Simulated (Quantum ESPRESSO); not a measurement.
## How SnF4 (I4/mmm) screens a charge (Quantum ESPRESSO)

Aim: the relaxed cell of SnF4 (I4/mmm) and its electronic and static dielectric tensors, which screen a charged defect from its periodic copies.

Calculated with Quantum ESPRESSO 7.5; Quantum ESPRESSO plane-wave DFT, PBEsol, GBRV 1.5 PBEsol potentials.

### 1. The structure

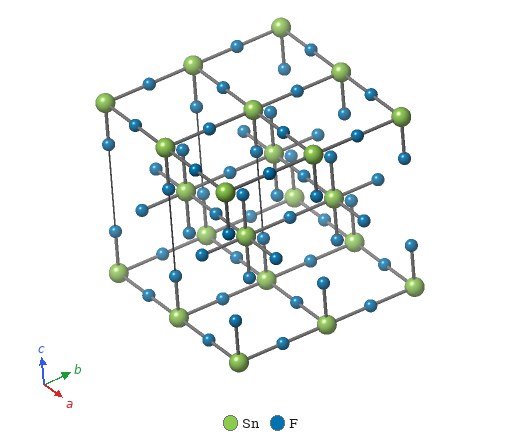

The starting structure, seen from a free direction (tin green, fluorine blue). 2×2×1 cells are drawn. This picture shows the conventional cell, with its axes. Some periodic images of atoms are drawn too.

### 2. Relaxing cell and atoms

Linear response needs a structure at rest, so cell and atoms are relaxed first, and a last SCF run takes the basis of the final cell.

pw.in

```
&CONTROL
  calculation = 'vc-relax'
  prefix = 'pwscf'
  outdir = './tmp'
  pseudo_dir = './pseudo'
  tprnfor = .true.
  tstress = .true.
  disk_io = 'low'
  nstep = 70
  forc_conv_thr = 0.00019
  etot_conv_thr = 0.0001
/
&SYSTEM
  ibrav = 0
  nat = 5
  ntyp = 2
  ecutwfc = 40
  ecutrho = 324
  nbnd = 25
  occupations = 'fixed'
/
&ELECTRONS
  conv_thr = 5d-09
  electron_maxstep = 100
  mixing_beta = 0.5
/
&IONS
  ion_dynamics = 'bfgs'
/
&CELL
  press_conv_thr = 0.3
/
ATOMIC_SPECIES
Sn   118.7100 sn_pbesol_v1.4.uspp.F.UPF
F     18.9984 f_pbesol_v1.4.uspp.F.UPF
CELL_PARAMETERS angstrom
  -2.0391568000    2.0391568000    3.8846531000
   2.0391568000   -2.0391568000    3.8846531000
   2.0391568000    2.0391568000   -3.8846531000
ATOMIC_POSITIONS crystal
Sn     0.0000000000    0.0000000000    0.0000000000
F      0.7556089000    0.7556089000    0.0000000000
F      0.5000000000    0.0000000000    0.5000000000
F      0.0000000000    0.5000000000    0.5000000000
F      0.2443911000    0.2443911000    0.0000000000
K_POINTS automatic
9 9 9 0 0 0
```

On the command line:

```bash
> OMP_NUM_THREADS=1 mpirun -n 8 pw.x -nk 8 -in pw.in > pw.out
```

Output:

```text
[shortened: banners, details of potentials and solvers, and blank lines are left out]
     Message from routine setup:
     using ibrav=0 with symmetry is DISCOURAGED, use correct ibrav instead
     K-points division:     npool     =       8
     G-vector sticks info
     bravais-lattice index     =            0
     lattice parameter (alat)  =       9.1426  a.u.
     unit-cell volume          =     436.0237 (a.u.)^3
     number of atoms/cell      =            5
     number of atomic types    =            2
     number of electrons       =        42.00
     number of Kohn-Sham states=           25
     kinetic-energy cutoff     =      40.0000  Ry
     charge density cutoff     =     324.0000  Ry
     scf convergence threshold =      5.0E-09
     mixing beta               =       0.5000
     number of iterations used =            8  plain     mixing
     energy convergence thresh.=      1.0E-04
     force convergence thresh. =      1.9E-04
     press convergence thresh. =      3.0E-01
     Exchange-correlation= SLA  PW   PSX  PSC
                           (   1   4  10   8   0   0   0)
     nstep                     =           70
     crystal axes: (cart. coord. in units of alat)
               a(1) = (  -0.421482   0.421482   0.802936 )
               a(2) = (   0.421482  -0.421482   0.802936 )
               a(3) = (   0.421482   0.421482  -0.802936 )
     PseudoPot. # 1 for Sn read from file:
     sn_pbesol_v1.4.uspp.F.UPF
     Pseudo is Ultrasoft + core correction, Zval = 14.0
[...]
PseudoPot. # 2 for F  read from file:
     f_pbesol_v1.4.uspp.F.UPF
     Pseudo is Ultrasoft, Zval =  7.0
     atomic species   valence    mass     pseudopotential
     Sn               14.00   118.71000     Sn( 1.00)
     F                 7.00    18.99840     F ( 1.00)
     16 Sym. Ops., with inversion, found
     site n.     atom                  positions (alat units)
         1        Sn     tau(   1) = (   0.0000000   0.0000000   0.0000000  )
         2        F      tau(   2) = (   0.0000000   0.0000000   1.2134107  )
[...]
number of k points=    75
                       cart. coord. in units 2pi/alat
        k(    1) = (   0.0000000   0.0000000   0.0000000), wk =   0.0027435
        k(    2) = (   0.1318100   0.1318100   0.0000000), wk =   0.0109739
[...]
Dense  grid:    42875 G-vectors     FFT dimensions: (  54,  54,  54)
     Smooth grid:    14977 G-vectors     FFT dimensions: (  40,  40,  40)
     starting charge      41.0000, renormalised to      42.0000
     Self-consistent Calculation
     iteration #  1     ecut=    40.00 Ry     beta= 0.50
     total energy              =    -353.06263297 Ry
     estimated scf accuracy    <       0.47859284 Ry
     iteration #  2     ecut=    40.00 Ry     beta= 0.50
[...]
total energy              =    -353.19652470 Ry
     estimated scf accuracy    <       0.00000004 Ry
     iteration #  9     ecut=    40.00 Ry     beta= 0.50
[...]
k = 0.0000 0.0000 0.0000 (  1895 PWs)   bands (ev):
   -19.4535 -19.3234 -18.7204 -17.0908 -16.4571 -16.3270 -16.3270 -15.0916
   -14.5281  -2.5705  -2.5705  -1.1403  -0.4405   0.6636   0.6636   0.7081
[...]
k = 0.1318 0.1318 0.0000 (  1861 PWs)   bands (ev):
   -19.3852 -19.2562 -18.7080 -17.1097 -16.4610 -16.3292 -16.3279 -15.2689
   -14.5822  -3.0758  -2.2773  -1.0431   0.0411   0.5220   0.5346   0.7290
[...]
[... the bands of further k-points are left out ...]
     highest occupied, lowest unoccupied level (ev):     2.6599    5.8492
!    total energy              =    -353.19652472 Ry
     estimated scf accuracy    <          2.2E-09 Ry
[...]
convergence has been achieved in   9 iterations
     Forces acting on atoms (cartesian axes, Ry/au):
     atom    1 type  1   force =     0.00000000    0.00000000    0.00000000
     atom    2 type  2   force =    -0.00000000   -0.00000000    0.00381149
[...]
Total force =     0.005390     Total SCF correction =     0.000012
          total   stress  (Ry/bohr**3)                   (kbar)     P=        7.86
   0.00007465  -0.00000000   0.00000000           10.98       -0.00        0.00
  -0.00000000   0.00007465  -0.00000000           -0.00       10.98       -0.00
[...]
number of scf cycles    =   1
     number of bfgs steps    =   0
     enthalpy           new  =    -353.1965247204 Ry
     new trust radius        =       0.0077933852 bohr
[...]
new unit-cell volume =    437.77372 a.u.^3 (    64.87137 Ang^3 )
[...]
CELL_PARAMETERS (angstrom)
  -2.042962125   2.042962125   3.885728615
   2.042962125  -2.042962125   3.885728615
[...]
ATOMIC_POSITIONS (crystal)
Sn               0.0000000000        0.0000000000        0.0000000000
F                0.7558685056        0.7558685056        0.0000000000
[...]
Self-consistent Calculation
     iteration #  1     ecut=    40.00 Ry     beta= 0.50
     total energy              =    -353.19664760 Ry
     estimated scf accuracy    <       0.00000522 Ry
[... 67 further cycles ...]
     iteration #  2     ecut=    40.00 Ry     beta= 0.50
[...]
total energy              =    -353.19751240 Ry
     estimated scf accuracy    <          7.2E-10 Ry
     iteration # 11     ecut=    40.00 Ry     beta= 0.50
     End of self-consistent calculation
          k = 0.0000 0.0000 0.0000 (  1903 PWs)   bands (ev):
   -19.7246 -19.5963 -19.0645 -17.4440 -16.7910 -16.6593 -16.6593 -15.4541
   -14.8570  -2.8489  -2.8489  -1.4098  -0.8101   0.3758   0.3758   0.4247
[...]
14.7747
          k = 0.1313 0.1313 0.0000 (  1915 PWs)   bands (ev):
   -19.6575 -19.5321 -19.0520 -17.4614 -16.7947 -16.6614 -16.6604 -15.6262
   -14.9091  -3.3576  -2.5617  -1.3173  -0.3261   0.2399   0.2629   0.4385
[...]
14.8379
     [... the bands of further k-points are left out ...]
     highest occupied, lowest unoccupied level (ev):     2.3176    5.5343
!    total energy              =    -353.19751240 Ry
     estimated scf accuracy    <          2.1E-11 Ry
     The total energy is the sum of the following terms:
     one-electron contribution =    -167.64862803 Ry
     hartree contribution      =     109.78590388 Ry
     xc contribution           =     -79.53789536 Ry
     ewald contribution        =    -215.79689290 Ry
     convergence has been achieved in  11 iterations
     Forces acting on atoms (cartesian axes, Ry/au):
     atom    1 type  1   force =    -0.00000000   -0.00000000    0.00000000
     atom    2 type  2   force =    -0.00000000   -0.00000000   -0.00001531
[...]
Total force =     0.000022     Total SCF correction =     0.000001
          total   stress  (Ry/bohr**3)                   (kbar)     P=        1.76
   0.00000815   0.00000000   0.00000000            1.20        0.00        0.00
  -0.00000000   0.00000815   0.00000000           -0.00        1.20        0.00
[...]
JOB DONE.
```

Run time: 2 min. Hardware: 8 MPI ranks of Intel Xeon Platinum 8488C (Sapphire Rapids), shared host; peak memory 0.85 GiB; 16 min of CPU time.

The volume goes from 64.61 to 66.41 Å³, a change of 2.8 %.

### 3. Response to a field and to displacements

After an SCF run on the relaxed cell, ph.x solves the response to a uniform field (electronic tensor, Born charges) and to each displacement at the zone centre; dynmat.x imposes the sum rule and adds the polar modes' share, which gives the static tensor.

pw.in

```
&CONTROL
  calculation = 'scf'
  prefix = 'pwscf'
  outdir = './tmp'
  pseudo_dir = './pseudo'
  tprnfor = .true.
  disk_io = 'low'
/
&SYSTEM
  ibrav = 0
  nat = 5
  ntyp = 2
  ecutwfc = 40
  ecutrho = 324
  nbnd = 25
  occupations = 'fixed'
/
&ELECTRONS
  conv_thr = 5d-09
  electron_maxstep = 100
  mixing_beta = 0.5
/
ATOMIC_SPECIES
Sn   118.7100 sn_pbesol_v1.4.uspp.F.UPF
F     18.9984 f_pbesol_v1.4.uspp.F.UPF
CELL_PARAMETERS angstrom
  -2.0466241790    2.0466241790    3.9637023805
   2.0466241790   -2.0466241790    3.9637023805
   2.0466241790    2.0466241790   -3.9637023805
ATOMIC_POSITIONS crystal
Sn     0.0000000000    0.0000000000    0.0000000000
F      0.7611000041    0.7611000041    0.0000000000
F      0.5000000000    0.0000000000    0.5000000000
F      0.0000000000    0.5000000000    0.5000000000
F      0.2388999959    0.2388999959    0.0000000000
K_POINTS automatic
8 8 8 0 0 0
```

ph.in

```
dielectric tensors
&INPUTPH
  prefix = 'pwscf'
  outdir = './tmp'
  tr2_ph = 1d-15
  epsil = .true.
  trans = .true.
  fildyn = 'dyn'
  alpha_mix(1) = 0.5
/
0.0 0.0 0.0
```

dynmat.in

```
&INPUT
  fildyn = 'dyn'
  asr = 'crystal'
  lperm = .true.
/
```

On the command line:

```bash
> OMP_NUM_THREADS=1 mpirun -n 8 pw.x -nk 8 -in pw.in > pw.out
> OMP_NUM_THREADS=1 mpirun -n 8 ph.x -nk 8 -in ph.in > ph.out
> OMP_NUM_THREADS=1 dynmat.x -in dynmat.in > dynmat.out
```

Output:

```text
[shortened: banners, details of potentials and solvers, and blank lines are left out]
[banner, memory and clock lines left out]
     ./tmp/pwscf.save/
     IMPORTANT: XC functional enforced from input :
     Exchange-correlation= PBESOL
                           (   1   4  10   8   0   0   0)
     Any further DFT definition will be discarded
     Please, verify this is what you really want
     G-vector sticks info
     Number and degeneracy of irreps per q-point
       N         xq(1)         xq(2)         xq(3)   N irreps
       1   0.000000000   0.000000000   0.000000000      10
        1   2   1   1   1   1   2   2   2   2
     Calculation of q =    0.0000000   0.0000000   0.0000000
     dielectric tensors
     bravais-lattice index     =            0
     lattice parameter (alat)  =       9.2747  a.u.
     unit-cell volume          =     448.1608 (a.u.)^3
     number of atoms/cell      =            5
     number of atomic types    =            2
     kinetic-energy cut-off    =      40.0000  Ry
     charge density cut-off    =     324.0000  Ry
     convergence threshold     =      1.0E-15
     beta                      =       0.5000
     number of iterations used =            4
     Exchange-correlation= PBESOL
                           (   1   4  10   8   0   0   0)
     crystal axes: (cart. coord. in units of alat)
               a(1) = ( -0.4170  0.4170  0.8076 )
               a(2) = (  0.4170 -0.4170  0.8076 )
               a(3) = (  0.4170  0.4170 -0.8076 )
     Atoms inside the unit cell:
     site n.  atom      mass           positions (alat units)
        1  Sn    118.7100   tau(    1) = (    0.00000    0.00000    0.00000  )
        2  F      18.9984   tau(    2) = (    0.00000    0.00000    1.22933  )
        3  F      18.9984   tau(    3) = (    0.00000    0.41700    0.00000  )
        4  F      18.9984   tau(    4) = (    0.41700    0.00000    0.00000  )
        5  F      18.9984   tau(    5) = (   -0.00000   -0.00000    0.38587  )
     Computing dynamical matrix for
                    q = (   0.0000000   0.0000000   0.0000000 )
     17 Sym.Ops. (with q -> -q+G )
     G cutoff =  705.9741  (  44187 G-vectors)     FFT grid: ( 54, 54, 54)
     G cutoff =  348.6292  (  15287 G-vectors)  smooth grid: ( 40, 40, 40)
     number of k points=    59
                       cart. coord. in units 2pi/alat
        k(    1) = (   0.0000000   0.0000000   0.0000000), wk =   0.0039062
[... left out ...]
     PseudoPot. # 1 for Sn read from file:
     sn_pbesol_v1.4.uspp.F.UPF
     Pseudo is Ultrasoft + core correction, Zval = 14.0
[...]
PseudoPot. # 2 for F  read from file:
     f_pbesol_v1.4.uspp.F.UPF
     Pseudo is Ultrasoft, Zval =  7.0
     Mode symmetry, D_4h(4/mmm) point group:
     Electric field:
     Dielectric constant
     Born effective charges as d Force / d E
     Atomic displacements:
     There are   10 irreducible representations
     Representation     1      1 modes -  To be done
     Representation     2      2 modes -  To be done
     Representation     3      1 modes -  To be done
     Representation     4      1 modes -  To be done
     Representation     5      1 modes -  To be done
[... left out ...]
      Ez  (        0.00000       -0.00000       -0.62755 )
           atom    5  F     Mean Z*:       -0.81627
      Ex  (       -0.70702        0.00000        0.00000 )
      Ey  (       -0.00000       -0.70702       -0.00000 )
      Ez  (        0.00000       -0.00000       -1.03476 )
          Effective charges Sum: Mean:        0.00889
              0.00890       -0.00000       -0.00000
[... left out ...]
          Effective charges (d Force / dE) in cartesian axis with asr applied:
           atom    1  Sn    Mean Z*:        3.99526
      E*x (        4.32704        0.00000        0.00000 )
      E*y (       -0.00000        4.32704        0.00000 )
      E*z (        0.00000        0.00000        3.33171 )
           atom    2  F     Mean Z*:       -0.81804
      E*x (       -0.70880       -0.00000       -0.00000 )
      E*y (        0.00000       -0.70880       -0.00000 )
      E*z (       -0.00000       -0.00000       -1.03653 )
           atom    3  F     Mean Z*:       -1.17959
      E*x (       -0.62382       -0.00000        0.00000 )
      E*y (        0.00000       -2.28563        0.00000 )
      E*z (       -0.00000        0.00000       -0.62932 )
           atom    4  F     Mean Z*:       -1.17959
      E*x (       -2.28563        0.00000        0.00000 )
      E*y (        0.00000       -0.62382       -0.00000 )
      E*z (        0.00000        0.00000       -0.62932 )
           atom    5  F     Mean Z*:       -0.81804
      E*x (       -0.70880        0.00000        0.00000 )
      E*y (       -0.00000       -0.70880       -0.00000 )
      E*z (        0.00000       -0.00000       -1.03653 )
     Representation #   1 mode #   1
     Self-consistent Calculation
[... left out ...]
     Self-consistent Calculation
[... left out ...]
     Self-consistent Calculation
[... left out ...]
          Dielectric constant in cartesian axis
          (       2.490131349      -0.000000000      -0.000000000 )
          (      -0.000000000       2.490131349       0.000000000 )
          (      -0.000000000      -0.000000000       2.480043490 )
[... left out ...]
     freq (    1) =      -0.446636 [THz] =     -14.898157 [cm-1]
     freq (    2) =      -0.415619 [THz] =     -13.863548 [cm-1]
     freq (    3) =      -0.415619 [THz] =     -13.863548 [cm-1]
     freq (    4) =       4.001779 [THz] =     133.484993 [cm-1]
     freq (    5) =       4.001779 [THz] =     133.484993 [cm-1]
     freq (    6) =       4.613581 [THz] =     153.892501 [cm-1]
     freq (    7) =       4.613581 [THz] =     153.892501 [cm-1]
     freq (    8) =       5.358539 [THz] =     178.741624 [cm-1]
     freq (    9) =       6.166043 [THz] =     205.677042 [cm-1]
     freq (   10) =       6.222505 [THz] =     207.560410 [cm-1]
     freq (   11) =       6.222505 [THz] =     207.560410 [cm-1]
     freq (   12) =      15.570616 [THz] =     519.379831 [cm-1]
     freq (   13) =      15.570616 [THz] =     519.379831 [cm-1]
     freq (   14) =      17.525168 [THz] =     584.576695 [cm-1]
     freq (   15) =      19.845046 [THz] =     661.959495 [cm-1]
[... left out ...]
     freq (   1-   1) =        -14.9  [cm-1]   --> A_2u X_4' M_4'  I
     freq (   2-   3) =        -13.9  [cm-1]   --> E_u  X_5' M_5'  I
     freq (   4-   5) =        133.5  [cm-1]   --> E_u  X_5' M_5'  I
     freq (   6-   7) =        153.9  [cm-1]   --> E_u  X_5' M_5'  I
     freq (   8-   8) =        178.7  [cm-1]   --> B_2u X_3' M_3'
     freq (   9-   9) =        205.7  [cm-1]   --> A_2u X_4' M_4'  I
     freq (  10-  11) =        207.6  [cm-1]   --> E_g  X_5  M_5   R
     freq (  12-  13) =        519.4  [cm-1]   --> E_u  X_5' M_5'  I
     freq (  14-  14) =        584.6  [cm-1]   --> A_1g X_1  M_1   R
     freq (  15-  15) =        662.0  [cm-1]   --> A_2u X_4' M_4'  I
```

It took 9 min on 8 MPI ranks; peak memory 1.1 GiB; 72 min of CPU time.

dynmat.x ends with

```
# mode   [cm-1]    [THz]      IR
    1     -0.00   -0.0000    0.0000
    2     -0.00   -0.0000    0.0000
    3      0.00    0.0000    0.0000
    4    132.61    3.9755    3.3561
    5    132.61    3.9755    3.3561
    6    154.12    4.6205    1.0599
    7    154.12    4.6205    1.0599
    8    178.74    5.3585    0.0000
    9    205.71    6.1672    1.5476
   10    207.56    6.2225    0.0000
   11    207.56    6.2225    0.0000
   12    519.38   15.5707    7.2596
   13    519.38   15.5707    7.2596
   14    584.58   17.5252    0.0000
   15    661.76   19.8390    4.1810

Electronic dielectric permittivity tensor (relative, adimensional)
         2.490131   -0.000000   -0.000000
        -0.000000    2.490131   -0.000000
        -0.000000    0.000000    2.480043

 ... with zone-center polar mode contributions
        10.916485    0.000000   -0.000000
         0.000000   10.916485    0.000000
        -0.000000    0.000000    3.961173
```

Electronic dielectric tensor:

```
2.49 0.00 0.00
0.00 2.49 0.00
0.00 0.00 2.48
```

Static dielectric tensor:

```
10.92  0.00  0.00
 0.00 10.92  0.00
 0.00  0.00  3.96
```

Optical modes at the zone centre without the long-range field (cm⁻¹): 133, 133, 154, 154, 179, 206, 208, 208, 519, 519, 585, 662.

### 4. Results

| Item | Value |
| --- | --- |
| electronic dielectric constant, mean | 2.49 |
| static dielectric constant, mean | 8.60 |
| lowest optical mode | 133 cm⁻¹ |
| highest optical mode without the long-range field | 662 cm⁻¹ |

In words: The electrons alone screen by 2.49 on average and the ions raise this to 8.60, so the ions give 71 % of the static constant. The static tensor is anisotropic, from 3.96 to 10.92. All optical modes are real, so the cell is stable against zone-centre distortions; other wavevectors weren't tested. Before the sum rule the lowest modes stood at -15 cm⁻¹, a measure of the numerical error of soft modes. A semilocal functional tends to give too large an electronic constant, the mesh wasn't converged for it, and all is harmonic and at 0 K.

[Logs are printed without paths, hosts, clocks, repeated set-up lines and the standing remarks that a program may print on its own settings, such as how far it seeks lower states.]

[Hosts, paths, dates, database ids (printed as entryN), source tags and the programs' standing remarks are cut or masked in the printed files.]
